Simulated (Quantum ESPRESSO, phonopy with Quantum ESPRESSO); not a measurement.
# LiBr (Fm-3m): phonons against volume, part 6 of 8

Which modes of LiBr drive its thermal expansion?

Measurements to reproduce:
- volume expansion coefficient 149.4 1e-6/K and heat capacity C_P per formula unit 48.9 J/mol/K near room temperature (given in “High-Throughput Prediction of Finite-Temperature Properties using the Quasi-Harmonic Approximation”, 2016, arXiv:1603.06924)
- volume expansion coefficient 146.7 1e-6/K near room temperature (given in “Descriptors for thermal expansion in solids”, 2017, arXiv:1701.03966)

Quantum ESPRESSO 7.5; DFT LDA, scalar-relativistic, plane waves, GBRV ultrasoft pseudopotentials.

So far. Step 5 (Born charges and dielectric tensor): The Born charges sum to zero within 0.030 e; the rest is removed before use. Acoustic frequencies in this log differ from zero by the error of the sum rule, which ph.x does not impose. Step 6 (A displaced supercell): At this level the gap is 5.15 eV on the k-mesh of the self-consistent run, which can miss the band edges.

## (8) Phonons, V/V0 1

This step: DFT LDA, scalar-relativistic, plane waves, GBRV ultrasoft pseudopotentials (phonopy with Quantum ESPRESSO 4.10.0 / 7.5).

The job ended after 10 min (8 threads of Arm Neoverse V1, shared host).

Numbers from this step:

```yaml
point_group: m-3m
highest_frequency: 374.2 cm⁻¹
debye_temperature_from_the_second_moment: 347 K
lowest_frequency_on_the_path: 0 cm⁻¹
zero_point_energy: 0.06172 eV/cell
gamma_frequencies: 0, 0, 0, 197.3, 197.3, 197.3 cm⁻¹ (negative: imaginary)
```

Phonopy, LO-TO term from ph.x's tensors. Phonon branches along the path, in cm⁻¹:

```csv
point,branch 1,branch 2,branch 3,branch 4,branch 5,branch 6
Γ,0,0,0,197,197,351
X,81,81,108,188,192,192
U,85,108,108,206,208,250
jump to K,85,108,108,206,208,250
Γ,0,0,0,197,197,351
L,78,78,132,221,221,374
W,99,103,103,211,211,246
X,81,81,108,188,192,192
```

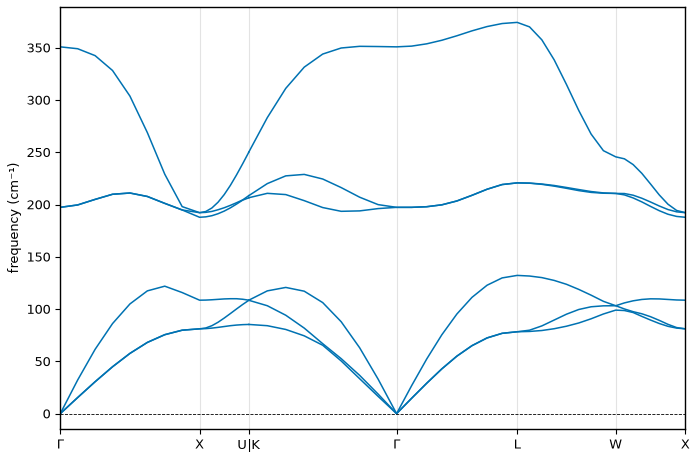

Phonon branches along the path.

Harmonic. Thermo, by row:

```csv
T (K),F_vib (meV/atom),S (J/mol-atom/K),C_V (J/mol-atom/K)
0,30.86,0,0
50,30.19,4.256,8.139
100,25.82,12.57,15.95
150,17.35,19.87,19.82
200,5.45,25.86,21.74
250,-9.27,30.83,22.78
300,-26.37,35.05,23.39
350,-45.5,38.68,23.78
400,-66.39,41.88,24.04
450,-88.84,44.72,24.22
500,-112.7,47.28,24.36
550,-137.8,49.6,24.45
600,-164.1,51.74,24.53
650,-191.4,53.7,24.59
700,-219.7,55.53,24.64
750,-248.9,57.23,24.68
800,-279,58.82,24.71
850,-309.9,60.32,24.73
900,-341.5,61.73,24.76
950,-373.8,63.07,24.77
1000,-406.9,64.34,24.79
```

The modes has structure finer than the step of the table below, so its rows give means over 25 cm⁻¹, whole bins alone (the curve runs from -10 to 395 cm⁻¹). Peaks (cm⁻¹: height): Br 81.7: 0.0725, 117.4: 0.0528; Li 211.7: 0.0834, 346.8: 0.0140.

Phonopy on the run's constants, 19x19x19 mesh, Gaussian sigma 2.9 cm⁻¹. Modes against wavenumber; means over each step; values in 1/cm⁻¹/cell:

```csv
wavenumber (cm⁻¹),Br,Li
25,0.00200,1.5e-4
50,0.00936,5.1e-4
75,0.0452,0.00135
100,0.0329,0.00124
125,0.0265,6.6e-4
150,1.7e-5,0
175,2.0e-5,1.3e-4
200,0.00228,0.0463
225,0.00115,0.0334
250,5.7e-5,0.00466
275,3.9e-5,0.00573
300,3.9e-5,0.00670
325,8.4e-5,0.00780
350,2.5e-4,0.00995
375,1.2e-5,0.00150
```

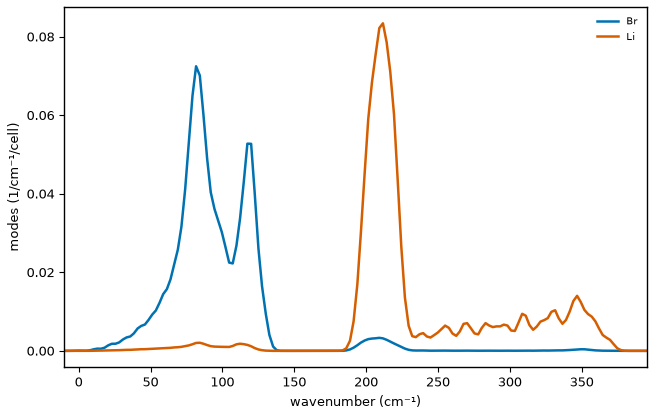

Modes, plotted against wavenumber.

No LO-TO term. Modes at Γ, with each element's share of the kinetic energy:

```csv
mode,frequency (cm⁻¹),symmetry,Li %,Br %
1,0.0,T1u,8,92
2,0.0,T1u,8,92
3,0.0,T1u,8,92
4,197.3,T1u,92,8
5,197.3,T1u,92,8
6,197.3,T1u,92,8
```

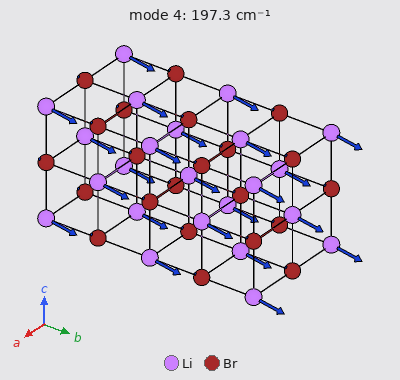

Displacement patterns of mode 4 at Γ; arrows are exaggerated. 1×2×1 conventional cells are drawn. Some periodic images of atoms are drawn too.

No mode is imaginary beyond numerical noise along the path.

The time given is that of the 2 pw.x runs on displaced cells behind this step.

The supercell is 9.2 Å across at its narrowest and was not tested against a larger one: only its own wavevectors are exact, and acoustic branches between them, with the entropy at low temperature, can be off.

## (9) Self-consistent run, V/V0 1.02

A tight ground state at this cell gives the energy of this member; its pressure is the stress at this cutoff, which can carry an offset from the finite basis.

This step: DFT LDA, scalar-relativistic, plane waves, GBRV ultrasoft pseudopotentials (Quantum ESPRESSO 7.5).

System of this step: LiBr. The structure is cubic, space group Fm-3m (No. 225). Conventional cell: a = 5.344 Å, b = 5.344 Å, c = 5.344 Å, α = 90.00°, β = 90.00°, γ = 90.00°. Nearest to Li lie 6 Br at 2.67 Å. Nearest to Br lie 6 Li at 2.67 Å. Farther neighbours and most contacts between anions are not listed.

The input, scf.in:

```
 &control
    calculation='scf',
    prefix='x',
    outdir='./tmp',
    pseudo_dir='./pseudo',
    tprnfor=.true.,
    tstress=.true.,
 /
 &system
    ibrav=0,
    nat=2,
    ntyp=2,
    ecutwfc=34.0,
    ecutrho=204.0,
    occupations='fixed',
    nbnd=7,
 /
 &electrons
    conv_thr=1.0d-12,
    mixing_beta=0.7,
    electron_maxstep=100,
 /
ATOMIC_SPECIES
 Li      6.9400  Li.upf
 Br     79.9040  Br.upf
CELL_PARAMETERS angstrom
     0.000000000    2.672151273    2.672151273
     2.672151273    0.000000000    2.672151273
     2.672151273    2.672151273    0.000000000
ATOMIC_POSITIONS crystal
 Li     0.000000000   0.000000000   0.000000000
 Br     0.500000000   0.500000000   0.500000000
K_POINTS automatic
 8 8 8 0 0 0
```

Run with:

```
$ OMP_NUM_THREADS=1 mpirun -n 8 pw.x -nk 8 -in scf.in > scf.out
```

Log:

```text
[banner, memory and clock lines left out]
Program PWSCF v.7.5

     Message from routine setup:
     using ibrav=0 with symmetry is DISCOURAGED, use correct ibrav instead

     G-vector sticks info

     bravais-lattice index     =            0
     lattice parameter (alat)  =       7.1413  a.u.
     unit-cell volume          =     257.5193 (a.u.)^3
     number of atoms/cell      =            2
     number of atomic types    =            2
     number of electrons       =        10.00
[...]
atom    2 type  2   force =     0.00000000    0.00000000   -0.00000000

     Total force =     0.000000     Total SCF correction =     0.000000

     Computing stress (Cartesian axis) and pressure

          total   stress  (Ry/bohr**3)                   (kbar)     P=       -6.80
  -0.00004625  -0.00000000  -0.00000000           -6.80       -0.00       -0.00
  -0.00000000  -0.00004625   0.00000000           -0.00       -6.80        0.00
  -0.00000000   0.00000000  -0.00004625           -0.00        0.00       -6.80

     XML data file, charge density, pseudopotentials, collected wavefunctions
[key lines of the parts left out:]
!    total energy              =     -61.08779911 Ry
convergence has been achieved in  11 iterations
```

Wall time 1.9 s (8 MPI ranks).

At this level the gap is 5.05 eV on the k-mesh of the self-consistent run, which can miss the band edges.

## (10) Zone-centre response

In a polar crystal the Born charges and ε∞ give the long-range dipole term that a finite supercell misses. They are those of this k-mesh and were not tested on a denser one; where the gap is small they converge slowly, and the LO modes with them.

The input, ph.in:

```
phonons
 &inputph
    prefix='x',
    outdir='./tmp',
    fildyn='x.dyn',
    tr2_ph=1.0d-18,
    epsil=.true.,
 /
0.000000000 0.000000000 0.000000000
```

scf.in is that of step 9.

Run with:

```
$ OMP_NUM_THREADS=1 mpirun -n 8 ph.x -nk 8 -in ph.in > ph.out
```

Log:

```text
[banner, memory and clock lines left out]
Program PHONON v.7.5

     ./tmp/x.save/

     IMPORTANT: XC functional enforced from input :
     Exchange-correlation= PZ
                           (   1   1   0   0   0   0   0)
     Any further DFT definition will be discarded
     Please, verify this is what you really want

     G-vector sticks info

     Reading collected, re-writing distributed wavefunctions in ./tmp/

     Number and degeneracy of irreps per q-point
       N         xq(1)         xq(2)         xq(3)   N irreps
[...]
freq (    1) =      -0.351490 [THz] =     -11.724445 [cm-1]
     freq (    2) =      -0.351490 [THz] =     -11.724445 [cm-1]
     freq (    3) =      -0.351490 [THz] =     -11.724445 [cm-1]
     freq (    4) =       5.452012 [THz] =     181.859552 [cm-1]
     freq (    5) =       5.452012 [THz] =     181.859552 [cm-1]
     freq (    6) =       5.452012 [THz] =     181.859552 [cm-1]
 **************************************************************************

     Mode symmetry, O_h (m-3m)  point group:

     freq (   1-   3) =        -11.7  [cm-1]   --> T_1u G_15  G_4- I
     freq (   4-   6) =        181.9  [cm-1]   --> T_1u G_15  G_4- I
```

Elapsed: 17 s, on 8 MPI ranks.

The Born charges sum to zero within 0.031 e; the rest is removed before use. Acoustic frequencies in this log differ from zero by the error of the sum rule, which ph.x does not impose.

## (11) Forces on a displaced cell

One atom (for the harmonic constants) or a pair of atoms (for the cubic ones) is moved by a few hundredths of an ångström; the forces on all atoms give a column of force constants. The threshold is tight because the forces are small.

System of this step: LiBr. The cell holds 54 atoms: 27 Li and 27 Br. Its edges and angles: a = 11.337 Å, b = 11.337 Å, c = 11.337 Å, α = 60.0°, β = 60.0°, γ = 60.0°. It derives from LiBr, repeated 3×3×3.

The input, disp-00001.in:

```
 &control
    calculation='scf',
    prefix='x',
    outdir='./tmp',
    pseudo_dir='./pseudo',
    tprnfor=.true.,
    disk_io='none',
 /
 &system
    ibrav=0,
    nat=54,
    ntyp=2,
    ecutwfc=34.0,
    ecutrho=204.0,
    occupations='fixed',
    nbnd=137,
 /
 &electrons
    conv_thr=1.0d-11,
    mixing_beta=0.7,
    electron_maxstep=100,
 /
ATOMIC_SPECIES
 Li      6.9400  Li.upf
 Br     79.9040  Br.upf
CELL_PARAMETERS angstrom
     0.000000000    8.016453818    8.016453818
     8.016453818    0.000000000    8.016453818
     8.016453818    8.016453818    0.000000000
ATOMIC_POSITIONS crystal
 Li     0.001764139   0.000000000   0.000000000
 Li     0.333333333   0.000000000   0.000000000
 Li     0.666666667   0.000000000   0.000000000
 Li     0.000000000   0.333333333   0.000000000
 Li     0.333333333   0.333333333   0.000000000
 Li     0.666666667   0.333333333   0.000000000
 Li     0.000000000   0.666666667   0.000000000
 Li     0.333333333   0.666666667   0.000000000
 Li     0.666666667   0.666666667   0.000000000
 Li     0.000000000   0.000000000   0.333333333
 Li     0.333333333   0.000000000   0.333333333
 Li     0.666666667   0.000000000   0.333333333
 Li     0.000000000   0.333333333   0.333333333
 Li     0.333333333   0.333333333   0.333333333
 Li     0.666666667   0.333333333   0.333333333
 Li     0.000000000   0.666666667   0.333333333
 Li     0.333333333   0.666666667   0.333333333
 Li     0.666666667   0.666666667   0.333333333
 Li     0.000000000   0.000000000   0.666666667
 Li     0.333333333   0.000000000   0.666666667
 Li     0.666666667   0.000000000   0.666666667
 Li     0.000000000   0.333333333   0.666666667
 Li     0.333333333   0.333333333   0.666666667
 Li     0.666666667   0.333333333   0.666666667
 Li     0.000000000   0.666666667   0.666666667
 Li     0.333333333   0.666666667   0.666666667
 Li     0.666666667   0.666666667   0.666666667
 Br     0.166666667   0.166666667   0.166666667
 Br     0.500000000   0.166666667   0.166666667
 Br     0.833333333   0.166666667   0.166666667
 Br     0.166666667   0.500000000   0.166666667
 Br     0.500000000   0.500000000   0.166666667
 Br     0.833333333   0.500000000   0.166666667
 Br     0.166666667   0.833333333   0.166666667
 Br     0.500000000   0.833333333   0.166666667
 Br     0.833333333   0.833333333   0.166666667
 Br     0.166666667   0.166666667   0.500000000
 Br     0.500000000   0.166666667   0.500000000
 Br     0.833333333   0.166666667   0.500000000
 Br     0.166666667   0.500000000   0.500000000
 Br     0.500000000   0.500000000   0.500000000
 Br     0.833333333   0.500000000   0.500000000
 Br     0.166666667   0.833333333   0.500000000
 Br     0.500000000   0.833333333   0.500000000
 Br     0.833333333   0.833333333   0.500000000
 Br     0.166666667   0.166666667   0.833333333
 Br     0.500000000   0.166666667   0.833333333
 Br     0.833333333   0.166666667   0.833333333
 Br     0.166666667   0.500000000   0.833333333
 Br     0.500000000   0.500000000   0.833333333
 Br     0.833333333   0.500000000   0.833333333
 Br     0.166666667   0.833333333   0.833333333
 Br     0.500000000   0.833333333   0.833333333
 Br     0.833333333   0.833333333   0.833333333
K_POINTS automatic
 2 2 2 0 0 0
```

Run with:

```
$ OMP_NUM_THREADS=1 mpirun -n 4 pw.x -nk 4 -in disp-00001.in > disp-00001.out
```

Log:

```text
[banner, memory and clock lines left out]
Program PWSCF v.7.5

     Message from routine setup:
     using ibrav=0 with symmetry is DISCOURAGED, use correct ibrav instead

     G-vector sticks info

     bravais-lattice index     =            0
     lattice parameter (alat)  =      21.4238  a.u.
     unit-cell volume          =    6953.0201 (a.u.)^3
     number of atoms/cell      =           54
     number of atomic types    =            2
     number of electrons       =       270.00
[...]
atom    1 type  1   force =    -0.00000000   -0.00076400   -0.00076400
     atom    2 type  1   force =     0.00000000    0.00011586    0.00011586
     atom    3 type  1   force =     0.00000000    0.00011646    0.00011646
[...]
atom   53 type  2   force =     0.00004238   -0.00002026   -0.00002026
     atom   54 type  2   force =    -0.00004242   -0.00002095   -0.00002095

     Total force =     0.001303     Total SCF correction =     0.000008
     Message from routine punch:
     Nothing written, as per user request (disk_io='none')
[key lines of the parts left out:]
!    total energy              =   -1649.36950179 Ry
convergence has been achieved in  10 iterations
```

Wall time 8.3 min (4 MPI ranks); 33 min of CPU time.

## (12) Phonons, V/V0 1.02

This step: DFT LDA, scalar-relativistic, plane waves, GBRV ultrasoft pseudopotentials (phonopy with Quantum ESPRESSO 4.10.0 / 7.5).

Run time: 12 min. Hardware: 8 threads.

No mode is imaginary beyond numerical noise along the path. The highest zone-centre mode (no LO–TO term) moved by -6.1 % for a volume change of +2.0 %.

The time given is that of the 2 pw.x runs on displaced cells behind this step.

## (13) Ground state at this cell, V/V0 0.98

A tight ground state at this cell gives the energy of this member; its pressure is the stress at this cutoff, which can carry an offset from the finite basis.

This step: DFT LDA, scalar-relativistic, plane waves, GBRV ultrasoft pseudopotentials (Quantum ESPRESSO 7.5).

System of this step: LiBr. Symmetry: Fm-3m, No. 225, cubic system. Conventional cell: a = 5.274 Å, b = 5.274 Å, c = 5.274 Å, α = 90.00°, β = 90.00°, γ = 90.00°. Nearest to Li lie 6 Br at 2.64 Å. Br has 6 Li at 2.64 Å nearest. Farther neighbours and most contacts between anions are not listed.

scf.in: that of step 10 with these lines changed.

```diff
@@ -26,5 +26,5 @@
 CELL_PARAMETERS angstrom
-     0.000000000    2.672151273    2.672151273
-     2.672151273    0.000000000    2.672151273
-     2.672151273    2.672151273    0.000000000
+     0.000000000    2.636754373    2.636754373
+     2.636754373    0.000000000    2.636754373
+     2.636754373    2.636754373    0.000000000
 ATOMIC_POSITIONS crystal
```

Run with:

```
$ OMP_NUM_THREADS=1 mpirun -n 8 pw.x -nk 8 -in scf.in > scf.out
```

Log:

```text
[banner, memory and clock lines left out]
Program PWSCF v.7.5

     Message from routine setup:
     using ibrav=0 with symmetry is DISCOURAGED, use correct ibrav instead

     G-vector sticks info

     bravais-lattice index     =            0
     lattice parameter (alat)  =       7.0467  a.u.
     unit-cell volume          =     247.4205 (a.u.)^3
     number of atoms/cell      =            2
     number of atomic types    =            2
     number of electrons       =        10.00
[...]
atom    2 type  2   force =     0.00000000   -0.00000000   -0.00000000

     Total force =     0.000000     Total SCF correction =     0.000000

     Computing stress (Cartesian axis) and pressure

          total   stress  (Ry/bohr**3)                   (kbar)     P=        6.61
   0.00004496   0.00000000   0.00000000            6.61        0.00        0.00
   0.00000000   0.00004496   0.00000000            0.00        6.61        0.00
   0.00000000   0.00000000   0.00004496            0.00        0.00        6.61

     XML data file, charge density, pseudopotentials, collected wavefunctions
[key lines of the parts left out:]
!    total energy              =     -61.08776201 Ry
convergence has been achieved in   9 iterations
```

The job ended after 1.8 s (8 MPI ranks).

The run ends at a pressure of 0.66 GPa.

## (14) Zone-centre response

In a polar crystal the Born charges and ε∞ give the long-range dipole term that a finite supercell misses. They are those of this k-mesh and were not tested on a denser one; where the gap is small they converge slowly, and the LO modes with them.

ph.in is that of step 10.

scf.in is that of step 13.

Run with:

```
$ OMP_NUM_THREADS=1 mpirun -n 8 ph.x -nk 8 -in ph.in > ph.out
```

Log:

```text
[banner, memory and clock lines left out]
Program PHONON v.7.5

     ./tmp/x.save/

     IMPORTANT: XC functional enforced from input :
     Exchange-correlation= PZ
                           (   1   1   0   0   0   0   0)
     Any further DFT definition will be discarded
     Please, verify this is what you really want

     G-vector sticks info

     Reading collected, re-writing distributed wavefunctions in ./tmp/

     Number and degeneracy of irreps per q-point
       N         xq(1)         xq(2)         xq(3)   N irreps
[...]
freq (    1) =      -0.295350 [THz] =      -9.851822 [cm-1]
     freq (    2) =      -0.295350 [THz] =      -9.851822 [cm-1]
     freq (    3) =      -0.295350 [THz] =      -9.851822 [cm-1]
     freq (    4) =       6.240513 [THz] =     208.161120 [cm-1]
     freq (    5) =       6.240513 [THz] =     208.161120 [cm-1]
     freq (    6) =       6.240513 [THz] =     208.161120 [cm-1]
 **************************************************************************

     Mode symmetry, O_h (m-3m)  point group:

     freq (   1-   3) =         -9.9  [cm-1]   --> T_1u G_15  G_4- I
     freq (   4-   6) =        208.2  [cm-1]   --> T_1u G_15  G_4- I
```

Wall time 18 s (8 MPI ranks).

ε∞:

```
3.74 0.00 0.00
0.00 3.74 0.00
0.00 0.00 3.74
```

The Born charges sum to zero within 0.030 e; the rest is removed before use. Acoustic frequencies in this log differ from zero by the error of the sum rule, which ph.x does not impose.

## (15) A displaced supercell

One atom (for the harmonic constants) or a pair of atoms (for the cubic ones) is moved by a few hundredths of an ångström; the forces on all atoms give a column of force constants. The threshold is tight because the forces are small.

System of this step: LiBr. The cell holds 54 atoms: 27 Li and 27 Br. Cell: a = 11.187 Å, b = 11.187 Å, c = 11.187 Å, α = 60.0°, β = 60.0°, γ = 60.0°. It derives from LiBr, repeated 3×3×3.

disp-00001.in: that of step 11 with these lines changed.

```diff
@@ -26,7 +26,7 @@
 CELL_PARAMETERS angstrom
-     0.000000000    8.016453818    8.016453818
-     8.016453818    0.000000000    8.016453818
-     8.016453818    8.016453818    0.000000000
+     0.000000000    7.910263118    7.910263118
+     7.910263118    0.000000000    7.910263118
+     7.910263118    7.910263118    0.000000000
 ATOMIC_POSITIONS crystal
- Li     0.001764139   0.000000000   0.000000000
+ Li     0.001787821   0.000000000   0.000000000
  Li     0.333333333   0.000000000   0.000000000
```

Run with:

```
$ OMP_NUM_THREADS=1 mpirun -n 4 pw.x -nk 4 -in disp-00001.in > disp-00001.out
```

Log:

```text
[banner, memory and clock lines left out]
Program PWSCF v.7.5

     Message from routine setup:
     using ibrav=0 with symmetry is DISCOURAGED, use correct ibrav instead

     G-vector sticks info

     bravais-lattice index     =            0
     lattice parameter (alat)  =      21.1400  a.u.
     unit-cell volume          =    6680.3526 (a.u.)^3
     number of atoms/cell      =           54
     number of atomic types    =            2
     number of electrons       =       270.00
[...]
atom    1 type  1   force =     0.00000000   -0.00088869   -0.00088869
     atom    2 type  1   force =    -0.00000000    0.00011968    0.00011968
     atom    3 type  1   force =    -0.00000000    0.00011680    0.00011680
[...]
atom   53 type  2   force =     0.00004196   -0.00002026   -0.00002026
     atom   54 type  2   force =    -0.00004117   -0.00001971   -0.00001971

     Total force =     0.001502     Total SCF correction =     0.000005
     Message from routine punch:
     Nothing written, as per user request (disk_io='none')
[key lines of the parts left out:]
!    total energy              =   -1649.36824777 Ry
convergence has been achieved in  11 iterations
```

Run time: 8.4 min. Hardware: 4 MPI ranks.

## (16) Lattice dynamics at this volume, V/V0 0.98

This step: DFT LDA, scalar-relativistic, plane waves, GBRV ultrasoft pseudopotentials (phonopy with Quantum ESPRESSO 4.10.0 / 7.5).

The job ended after 11 min (8 threads).

Phonopy, LO-TO term from ph.x's tensors. Phonon branches along the path, in cm⁻¹:

```csv
point,branch 1,branch 2,branch 3,branch 4,branch 5,branch 6
Γ,0,0,0,210,210,358
X,82,82,109,202,205,205
U,88,110,111,218,221,260
jump to K,88,110,111,218,221,260
Γ,0,0,0,210,210,358
L,82,82,136,231,231,381
W,103,104,104,223,223,255
X,82,82,109,202,205,205
```

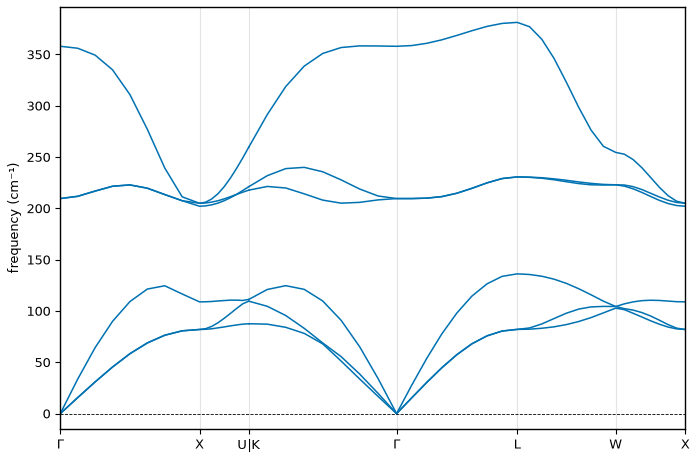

Phonon branches along the path.

No mode is imaginary beyond numerical noise along the path. The highest zone-centre mode (no LO–TO term) moved by +6.2 % for a volume change of -2.0 %.

The time given is that of the 2 pw.x runs on displaced cells behind this step.

[end of part 6 of 8]

[Logs are printed without paths, hosts, clocks, repeated set-up lines and the standing remarks that a program may print on its own settings, such as how far it seeks lower states.]

[Hosts, paths, dates, database ids (printed as entryN), source tags and the programs' standing remarks are cut or masked in the printed files.]

[A step with changed settings may run another functional than the one named; its input shows which.]

[Of the runs on displaced cells, only some may be shown.]
